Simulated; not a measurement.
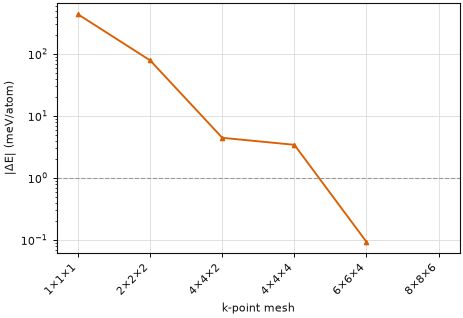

Scan of the k-point mesh.
The run: V₂O₅ (P1, 7 atoms in the cell), by the program, DFT PBE, scalar-relativistic, plane waves, PAW; cutoff 420 eV, Gaussian smearing of 0.02 eV, no spin polarisation.
ΔE is the free energy less its value at the densest setting, 8×8×6.
Dashed lines or grey bands mark the tolerance: 1 meV/atom.
The atoms sit off their equilibrium sites.

From which setting is the free energy converged to 1 meV/atom?

Answer. The free energy is within 1 meV/atom of the densest setting's value from 6×6×4 on. It is off by 440 meV/atom at 1×1×1, 4.4 meV/atom at 4×4×2 and 3.4 meV/atom at 4×4×4 (always above it). The system has a gap, so the error falls steeply with the mesh.

Time and hardware: 6 timed runs behind this (PBE single point; inputs of 7 atoms) took 1.2 to 33 s of wall time each (median 5.6 s), on 2 threads of Intel Xeon at 2.7 GHz. The hosts were shared, so the times are rough. The program was a development build.
